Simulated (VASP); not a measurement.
# Mesh, vacuum, cutoff and functional for a few sheets of WS2, part 4 of 5

How far does the level below the vacuum of a few sheets of WS2 depend on the numerical settings, and how far on the functional?

VASP 6.6.1, plane waves and PAW; the level of theory is named at each step.

So far, highest filled level below the vacuum (eV): step 2 (the base run) 5.32; step 3 (another mesh, mesh points along a 3, k-mesh 3×3×1) 5.34; step 11 (a lower cutoff, ENCUT 210) 5.31; step 12 (a lower cutoff, ENCUT 280) 5.32; step 13 (another smearing width, SIGMA 0.02) 5.32.

### Step 15. Another level, functional LDA, disp none

This step: LDA, no spin polarisation; plane waves and PAW (S, W) (VASP 6.6.1).

Beside the numerical settings stands the choice of exchange and correlation.

Input file INCAR:

```
SYSTEM = WS2
PREC = Normal
ENCUT = 350
EDIFF = 1E-06
NELM = 120
ISMEAR = 0
SIGMA = 0.05
LREAL = .FALSE.
ALGO = Normal
GGA = CA
NBANDS = 24
LASPH = .TRUE.
LORBIT = 11
LWAVE = .FALSE.
LCHARG = .FALSE.
KPAR = 4
IDIPOL = 3
LDIPOL = .TRUE.
DIPOL = 0.5 0.5 0.5
LVHAR = .TRUE.
LVACPOTAV = .TRUE.
```

Input file POSCAR:

```
WS2
1.0
    3.1800000000      0.0000000000      0.0000000000
   -1.5900000000      2.7539607840      0.0000000000
    0.0000000000      0.0000000000     24.3750000000
S W
4 2
Direct
    0.3333333330      0.6666666670      0.6923076920
    0.3333333330      0.6666666670      0.5641025640
    0.6666666670      0.3333333330      0.4358974360
    0.6666666670      0.3333333330      0.3076923080
    0.6666666670      0.3333333330      0.6282051280
    0.3333333330      0.6666666670      0.3717948720
```

Input file KPOINTS:

```
Automatic mesh
0
Gamma
9 9 1
0 0 0
```

The projector-augmented-wave data sets are S and W (PBE family, release 64).

Run with:

```bash
$ mpirun -np 4 vasp_std
```

Log:

```text
[banner, memory and clock lines left out]
running    4 mpi-ranks, on    1 nodes
 distrk:  each k-point on    1 cores,    4 groups
 distr:  one band on    1 cores,    1 groups

 POSCAR found type information on POSCAR S W
 POSCAR found :  2 types and       6 ions
|                                                                             |
|               ----> ADVICE to this user running VASP <----                  |
|                                                                             |
|     You enforced a specific xc type in the INCAR file but a different       |
|     [... a line on the potential file left out ...]
|     I HOPE YOU KNOW WHAT YOU ARE DOING!                                     |
|                                                                             |

 LDA part: xc-table for (Slater(with rela. corr.)+CA(PZ))
 , standard interpolation
 POSCAR, INCAR and KPOINTS ok, starting setup
 FFT: planning ... GRIDC
 FFT: planning ... GRID_SOFT
 FFT: planning ... GRID
 WAVECAR not read
 entering main loop
       N       E                     dE             d eps       ncg     rms          rms(c)
DAV:   1     0.204573662492E+03    0.20457E+03   -0.11800E+04   576   0.894E+02
DAV:   2    -0.337359032237E+02   -0.23831E+03   -0.23265E+03   872   0.224E+02
DAV:   3    -0.548736796572E+02   -0.21138E+02   -0.21002E+02   760   0.737E+01
DAV:   4    -0.554301880704E+02   -0.55651E+00   -0.55512E+00   840   0.133E+01
DAV:   5    -0.554470217097E+02   -0.16834E-01   -0.16818E-01   752   0.210E+00    0.423E+01
DAV:   6    -0.530412141929E+02    0.24058E+01   -0.10822E+01   856   0.160E+01    0.185E+01
DAV:   7    -0.527514434685E+02    0.28977E+00   -0.37004E+00   784   0.107E+01    0.919E+00
DAV:   8    -0.525894427570E+02    0.16200E+00   -0.48224E-01   816   0.447E+00    0.155E+00
DAV:   9    -0.525816320470E+02    0.78107E-02   -0.10281E-01   816   0.165E+00    0.479E-01
DAV:  10    -0.525797531944E+02    0.18789E-02   -0.16613E-02   824   0.759E-01    0.439E-01
DAV:  11    -0.525799175473E+02   -0.16435E-03   -0.23326E-03   816   0.287E-01    0.126E-01
DAV:  12    -0.525798944872E+02    0.23060E-04   -0.55547E-04   792   0.146E-01    0.833E-02
DAV:  13    -0.525799781796E+02   -0.83692E-04   -0.86611E-05   848   0.475E-02    0.320E-02
DAV:  14    -0.525801825666E+02   -0.20439E-03   -0.69767E-05   680   0.361E-02    0.134E-02
DAV:  15    -0.525802094272E+02   -0.26861E-04   -0.83931E-06   784   0.165E-02    0.203E-02
DAV:  16    -0.525803076127E+02   -0.98185E-04   -0.18682E-05   632   0.166E-02    0.143E-02
DAV:  17    -0.525803169653E+02   -0.93526E-05   -0.84984E-06   648   0.104E-02    0.132E-02
DAV:  18    -0.525803264358E+02   -0.94705E-05   -0.65635E-07   520   0.416E-03    0.229E-03
DAV:  19    -0.525803514569E+02   -0.25021E-04   -0.15030E-06   536   0.450E-03    0.357E-03
DAV:  20    -0.525803627564E+02   -0.11299E-04   -0.32394E-07   488   0.225E-03    0.169E-03
DAV:  21    -0.525803732854E+02   -0.10529E-04   -0.46122E-07   504   0.215E-03    0.301E-03
DAV:  22    -0.525803755058E+02   -0.22204E-05   -0.66453E-08   408   0.109E-03    0.170E-03
DAV:  23    -0.525803767706E+02   -0.12648E-05   -0.54927E-08   408   0.833E-04    0.332E-04
DAV:  24    -0.525803775797E+02   -0.80913E-06   -0.48496E-08   376   0.668E-04
 [... a notice as in an earlier step ...]

   1 F= -.52580378E+02 E0= -.52580378E+02  d E =-.227899E-15
```

Elapsed: 5.6 s, on 4 MPI ranks of Intel Xeon 6975P-C (Granite Rapids), shared host; peak memory 0.64 GiB; 19 s of CPU time.

OUTCAR, selected parts (step 15):

```text
   NELECT =      36.0000    total number of electrons

 E-fermi :   0.4360

 k-point     1 :       0.0000    0.0000    0.0000
  band No.  band energies     occupation
    ...
     14      -1.8524      2.00000
     15      -1.8524      2.00000
     16      -1.7989      2.00000
     17      -0.4675      2.00000
     18       0.1712      2.00000
     19       2.6643      0.00000
     20       2.6643      0.00000
     21       2.6721      0.00000
     22       2.6721      0.00000
     23       2.8178      0.00000
    ...

  Total       -4.0545006     -4.0545006     -2.3842650     -0.0000000      0.0000000      0.0000000
  in kB      -30.4311560    -30.4311560    -17.8951612     -0.0000000      0.0000000      0.0000000
  external PRESSURE =     -26.2524911 kB  Pullay stress =       0.0000000 kB

 POSITION                                       TOTAL-FORCE (eV/Angst)
 -----------------------------------------------------------------------------------
     -0.00000      1.83597     16.87500        -0.000000      0.000000     -0.346294
     -0.00000      1.83597     13.75000         0.000000     -0.000000      0.262011
      1.59000      0.91799     10.62500         0.000000      0.000000     -0.262011
      1.59000      0.91799      7.50000        -0.000000     -0.000000      0.346294
      1.59000      0.91799     15.31250         0.000000      0.000000      0.022753
     -0.00000      1.83597      9.06250         0.000000      0.000000     -0.022753
 -----------------------------------------------------------------------------------
    total drift:                                0.000000     -0.000000     -0.000000

  FREE ENERGIE OF THE ION-ELECTRON SYSTEM (eV)
  ---------------------------------------------------
  free  energy   TOTEN  =       -52.5803775797 eV

  energy  without entropy=      -52.5803775797  energy(sigma->0) =      -52.58037758

 vacuum level on the upper side and lower side of the slab         5.722         5.722

[... 9 parts as in an earlier step ...]

[... 9 further parts left out ...]
```

The PAW data sets were made with PBE, though LDA sets exist; this is a small mismatch.

This step gave:

- free energy (TOTEN): -52.5804 eV
- Fermi energy: 0.436 eV
- vacuum levels: 5.722, 5.722 eV
- ionisation potentials of the upper and lower face: 5.551, 5.551 eV
- electron affinities of the upper and lower face: 4.169, 4.169 eV
- highest filled level below the vacuum: 5.551 eV
- gap on the k-mesh: 1.382 eV

Force by atom:

| atom | x (eV/Å) | y (eV/Å) | z (eV/Å) | size |
| --- | --- | --- | --- | --- |
| S1 | 0.000 | 0.000 | -0.346 | 0.346 |
| S2 | 0.000 | 0.000 | 0.262 | 0.262 |
| S3 | 0.000 | 0.000 | -0.262 | 0.262 |
| S4 | 0.000 | 0.000 | 0.346 | 0.346 |
| W5 | 0.000 | 0.000 | 0.023 | 0.023 |
| W6 | 0.000 | 0.000 | -0.023 | 0.023 |

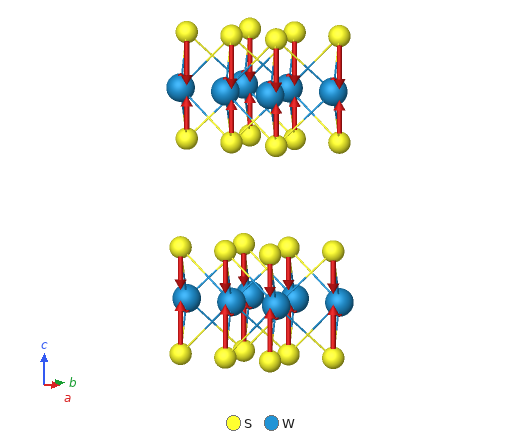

Force as arrows, the longest 0.346 eV/Å. 3×2×1 cells are drawn.

Against the base run its depth below the vacuum changes by +0.23 eV.

### Step 16. Another level, functional PBEsol, disp none

This step: PBEsol, no spin polarisation; plane waves and PAW (S, W) (VASP 6.6.1).

INCAR, as its differences from that of step 15:

```diff
@@ -9,3 +9,3 @@
 ALGO = Normal
-GGA = CA
+GGA = PS
 NBANDS = 24
```

POSCAR is that of step 15.

KPOINTS is that of step 15.

Run with:

```bash
$ mpirun -np 4 vasp_std
```

Log:

```text
[banner, memory and clock lines left out]
running    4 mpi-ranks, on    1 nodes
[...]
[... a notice as in an earlier step ...]

 LDA part: xc-table for (Slater+PW92), standard interpolation
 POSCAR, INCAR and KPOINTS ok, starting setup
[...]
entering main loop
       N       E                     dE             d eps       ncg     rms          rms(c)
DAV:   1     0.205698775392E+03    0.20570E+03   -0.11799E+04   576   0.894E+02
DAV:   2    -0.320710130760E+02   -0.23777E+03   -0.23208E+03   872   0.224E+02
DAV:   3    -0.528265778563E+02   -0.20756E+02   -0.20624E+02   768   0.729E+01
DAV:   4    -0.533595877541E+02   -0.53301E+00   -0.53174E+00   832   0.131E+01
[...]
DAV:  22    -0.506028952018E+02   -0.22415E-05   -0.87992E-08   424   0.138E-03    0.241E-03
DAV:  23    -0.506028967553E+02   -0.15535E-05   -0.82163E-08   432   0.956E-04    0.578E-04
DAV:  24    -0.506028974517E+02   -0.69640E-06   -0.42435E-08   384   0.892E-04
 [... a notice as in an earlier step ...]

   1 F= -.50602897E+02 E0= -.50602897E+02  d E =-.124499E-10
```

Run time: 7.4 s. Hardware: 4 MPI ranks; peak memory 0.72 GiB.

Parts of OUTCAR (step 16):

```text
  Total       -2.8657447     -2.8657447     -1.1789662      0.0000000      0.0000000      0.0000000
  in kB      -21.5089194    -21.5089194     -8.8487602      0.0000000      0.0000000      0.0000000
  external PRESSURE =     -17.2888663 kB  Pullay stress =       0.0000000 kB

 POSITION                                       TOTAL-FORCE (eV/Angst)
 -----------------------------------------------------------------------------------
     -0.00000      1.83597     16.87500         0.000000      0.000000     -0.189194
     -0.00000      1.83597     13.75000        -0.000000      0.000000      0.177747
      1.59000      0.91799     10.62500         0.000000     -0.000000     -0.177747
      1.59000      0.91799      7.50000        -0.000000     -0.000000      0.189194
      1.59000      0.91799     15.31250        -0.000000      0.000000      0.025535
     -0.00000      1.83597      9.06250        -0.000000     -0.000000     -0.025535
 -----------------------------------------------------------------------------------
    total drift:                                0.000000     -0.000000     -0.000000

  FREE ENERGIE OF THE ION-ELECTRON SYSTEM (eV)
  ---------------------------------------------------
  free  energy   TOTEN  =       -50.6028974517 eV

  energy  without entropy=      -50.6028974517  energy(sigma->0) =      -50.60289745

[... 2 parts as in an earlier step ...]

[... 1 further part left out ...]
[key lines of the parts left out:]
E-fermi :   0.5415
```

The PAW data sets were made with PBE, which is usual practice but a small mismatch for other functionals.

Against the base run its depth below the vacuum changes by +0.03 eV.

### Step 17. Another level, functional RPBE, disp none

This step: RPBE, no spin polarisation; plane waves and PAW (S, W) (VASP 6.6.1).

INCAR, as its differences from that of step 16:

```diff
@@ -9,3 +9,3 @@
 ALGO = Normal
-GGA = PS
+GGA = RP
 NBANDS = 24
```

POSCAR is that of step 16.

KPOINTS is that of step 16.

Run with:

```bash
$ mpirun -np 4 vasp_std
```

Log:

```text
[... set-up lines as in an earlier step ...]
 entering main loop
       N       E                     dE             d eps       ncg     rms          rms(c)
DAV:   1     0.210978325564E+03    0.21098E+03   -0.11795E+04   576   0.893E+02
DAV:   2    -0.266843815527E+02   -0.23766E+03   -0.23239E+03   872   0.223E+02
DAV:   3    -0.472386793730E+02   -0.20554E+02   -0.20397E+02   760   0.727E+01
DAV:   4    -0.477627287639E+02   -0.52405E+00   -0.52258E+00   848   0.130E+01
[...]
DAV:  21    -0.449263261278E+02   -0.10152E-04   -0.41811E-07   504   0.241E-03    0.314E-03
DAV:  22    -0.449263366350E+02   -0.10507E-04   -0.82822E-07   520   0.299E-03    0.162E-03
DAV:  23    -0.449263370965E+02   -0.46153E-06   -0.58474E-08   408   0.148E-03
 [... a notice as in an earlier step ...]

   1 F= -.44926337E+02 E0= -.44926337E+02  d E =-.113506E-14
```

The job ended after 7.2 s (4 MPI ranks; peak memory 0.7 GiB; 26 s of CPU time).

From OUTCAR (step 17):

```text
  Total        2.1553190      2.1553190      2.7937192     -0.0000000      0.0000000     -0.0000000
  in kB       16.1768013     16.1768013     20.9683297     -0.0000000      0.0000000     -0.0000000
  external PRESSURE =      17.7739774 kB  Pullay stress =       0.0000000 kB

 POSITION                                       TOTAL-FORCE (eV/Angst)
 -----------------------------------------------------------------------------------
     -0.00000      1.83597     16.87500         0.000000      0.000000      0.333838
     -0.00000      1.83597     13.75000         0.000000      0.000000     -0.137801
      1.59000      0.91799     10.62500         0.000000      0.000000      0.137801
      1.59000      0.91799      7.50000        -0.000000     -0.000000     -0.333838
      1.59000      0.91799     15.31250        -0.000000      0.000000      0.038103
     -0.00000      1.83597      9.06250        -0.000000      0.000000     -0.038103
 -----------------------------------------------------------------------------------
    total drift:                                0.000000     -0.000000     -0.000000

  FREE ENERGIE OF THE ION-ELECTRON SYSTEM (eV)
  ---------------------------------------------------
  free  energy   TOTEN  =       -44.9263370965 eV

  energy  without entropy=      -44.9263370965  energy(sigma->0) =      -44.92633710

[... 2 parts as in an earlier step ...]

[... 1 further part left out ...]
[key lines of the parts left out:]
E-fermi :   0.7303
```

Against the base run its depth below the vacuum changes by -0.08 eV.

### Step 18. Another level, functional optB88-vdW, disp nonlocal

This step: optB88-vdW, no spin polarisation; plane waves and PAW (S, W) (VASP 6.6.1).

INCAR, as its differences from that of step 17:

```diff
@@ -9,5 +9,9 @@
 ALGO = Normal
-GGA = RP
+GGA = BO
+AGGAC = 0
+LUSE_VDW = .TRUE.
+PARAM1 = 0.1833333333
+PARAM2 = 0.22
+LASPH = .TRUE.
 NBANDS = 24
-LASPH = .TRUE.
 LORBIT = 11
```

POSCAR is that of step 17.

KPOINTS is that of step 17.

Run with:

```bash
$ mpirun -np 4 vasp_std
```

Log:

```text
[banner, memory and clock lines left out]
running    4 mpi-ranks, on    1 nodes
[...]
|                                                                             |
|               ----> ADVICE to this user running VASP <----                  |
|                                                                             |
|     You have switched on vdW-DFT.                                           |
|     This routine was written and supplied by Jiri Klimes. We recommend      |
|     that you carefully read and cite the following publications:            |
|       J. Klimes, D.R. Bowler, A. Michelides                                 |
|          J. Phys.: Cond Matt. 22 022201 (2010)                              |
|       J. Klimes, D.R. Bowler, A. Michelides                                 |
|          Phys. Rev. B. 83, 195131 (2011)                                    |
|     and references therein.                                                 |
|                                                                             |

 [... a notice as in an earlier step ...]

 LDA part: xc-table for (Slater+PW92), standard interpolation
 POSCAR, INCAR and KPOINTS ok, starting setup
[...]
entering main loop
       N       E                     dE             d eps       ncg     rms          rms(c)
DAV:   1     0.218564431940E+03    0.21856E+03   -0.11734E+04   576   0.893E+02
DAV:   2    -0.166115077954E+02   -0.23518E+03   -0.22770E+03   832   0.220E+02
DAV:   3    -0.384759910945E+02   -0.21864E+02   -0.21720E+02   744   0.744E+01
DAV:   4    -0.390262065966E+02   -0.55022E+00   -0.54849E+00   864   0.132E+01
[...]
DAV:  27    -0.361023839004E+02    0.71867E-05   -0.89309E-06   544   0.259E-02    0.897E-04
DAV:  28    -0.361023795339E+02    0.43665E-05   -0.36235E-06   520   0.159E-02    0.119E-03
DAV:  29    -0.361023799772E+02   -0.44332E-06   -0.54190E-06   544   0.214E-02
 [... a notice as in an earlier step ...]

   1 F= -.36102380E+02 E0= -.36102380E+02  d E =-.300571E-13
```

Elapsed: 54 s, on 4 MPI ranks; peak memory 1.5 GiB.

OUTCAR, selected parts (step 18):

```text
  Total        1.4105945      1.4105945      2.2524966     -0.0000000      0.0000000      0.0000000
  in kB       10.5872528     10.5872528     16.9061697     -0.0000000      0.0000000      0.0000000
  external PRESSURE =      12.6935584 kB  Pullay stress =       0.0000000 kB

 POSITION                                       TOTAL-FORCE (eV/Angst)
 -----------------------------------------------------------------------------------
     -0.00000      1.83597     16.87500        -0.000000      0.000000      0.367679
     -0.00000      1.83597     13.75000         0.000000      0.000000     -0.390279
      1.59000      0.91799     10.62500        -0.000000      0.000000      0.390279
      1.59000      0.91799      7.50000        -0.000000     -0.000000     -0.367679
      1.59000      0.91799     15.31250         0.000000      0.000000      0.021236
     -0.00000      1.83597      9.06250        -0.000000     -0.000000     -0.021236
 -----------------------------------------------------------------------------------
    total drift:                               -0.000000     -0.000000     -0.000000

  FREE ENERGIE OF THE ION-ELECTRON SYSTEM (eV)
  ---------------------------------------------------
  free  energy   TOTEN  =       -36.1023799772 eV

  energy  without entropy=      -36.1023799772  energy(sigma->0) =      -36.10237998

[... 2 parts as in an earlier step ...]

[... 1 further part left out ...]
[key lines of the parts left out:]
E-fermi :   0.4453
```

Against the base run its depth below the vacuum changes by +0.26 eV.

### Step 19. Another level, functional r2SCAN, disp none

This step: r2SCAN, no spin polarisation; plane waves and PAW (S, W) (VASP 6.6.1).

INCAR, as its differences from that of step 18:

```diff
@@ -9,7 +9,3 @@
 ALGO = Normal
-GGA = BO
-AGGAC = 0
-LUSE_VDW = .TRUE.
-PARAM1 = 0.1833333333
-PARAM2 = 0.22
+METAGGA = R2SCAN
 LASPH = .TRUE.
```

POSCAR is that of step 18.

KPOINTS is that of step 18.

Run with:

```bash
$ mpirun -np 4 vasp_std
```

Log:

```text
[banner, memory and clock lines left out]
running    4 mpi-ranks, on    1 nodes
[...]
[... a notice as in an earlier step ...]

 LDA part: xc-table for (None), standard interpolation
 POSCAR, INCAR and KPOINTS ok, starting setup
[...]
entering main loop
       N       E                     dE             d eps       ncg     rms          rms(c)
DAV:   1     0.115168768677E+03    0.11517E+03   -0.12007E+04   576   0.906E+02
DAV:   2    -0.124434506056E+03   -0.23960E+03   -0.23142E+03   816   0.227E+02
DAV:   3    -0.146536558076E+03   -0.22102E+02   -0.21920E+02   768   0.766E+01
DAV:   4    -0.147123549832E+03   -0.58699E+00   -0.58513E+00   832   0.136E+01
[...]
DAV:  21    -0.140292644223E+03   -0.17575E-04   -0.17941E-06   560   0.131E-02    0.880E-04
DAV:  22    -0.140292648623E+03   -0.43996E-05   -0.43227E-07   488   0.569E-03    0.695E-04
DAV:  23    -0.140292648084E+03    0.53886E-06   -0.11049E-07   392   0.319E-03
 [... a notice as in an earlier step ...]

   1 F= -.14029265E+03 E0= -.14029265E+03  d E =-.294592E-14
```

The job ended after 19 s (4 MPI ranks; peak memory 0.73 GiB).

OUTCAR, selected parts (step 19):

```text
  Total       -0.6455590     -0.6455590     -0.5589027      0.0000000      0.0000000     -0.0000000
  in kB       -4.8452595     -4.8452595     -4.1948581      0.0000000      0.0000000     -0.0000000
  external PRESSURE =      -4.6284591 kB  Pullay stress =       0.0000000 kB

 POSITION                                       TOTAL-FORCE (eV/Angst)
 -----------------------------------------------------------------------------------
     -0.00000      1.83597     16.87500        -0.000000      0.000000     -0.122976
     -0.00000      1.83597     13.75000        -0.000000      0.000000      0.176269
      1.59000      0.91799     10.62500         0.000000     -0.000000     -0.176269
      1.59000      0.91799      7.50000         0.000000      0.000000      0.122976
      1.59000      0.91799     15.31250         0.000000      0.000000      0.029331
     -0.00000      1.83597      9.06250        -0.000000      0.000000     -0.029331
 -----------------------------------------------------------------------------------
    total drift:                                0.000000     -0.000000     -0.000000

  FREE ENERGIE OF THE ION-ELECTRON SYSTEM (eV)
  ---------------------------------------------------
  free  energy   TOTEN  =      -140.2926480839 eV

  energy  without entropy=     -140.2926480839  energy(sigma->0) =     -140.29264808

[... 2 parts as in an earlier step ...]

[... 1 further part left out ...]
[key lines of the parts left out:]
E-fermi :   0.4833
```

Against the base run its depth below the vacuum changes by +0.18 eV.

(Continued in part 5 of 5.)

[Lines on the potential files, build, host, timing and source positions are cut from VASP's logs without a mark.]

[Logs are printed without paths, hosts, clocks, repeated set-up lines and the standing remarks that a program may print on its own settings, such as how far it seeks lower states.]

[Hosts, paths, dates, database ids (printed as entryN), source tags and the programs' standing remarks are cut or masked in the printed files.]

[Runs that stopped without an error message from VASP are left out.]

[In band tables of VASP the shares of atoms and orbitals are scaled to a sum of 1 inside the atoms' spheres.]
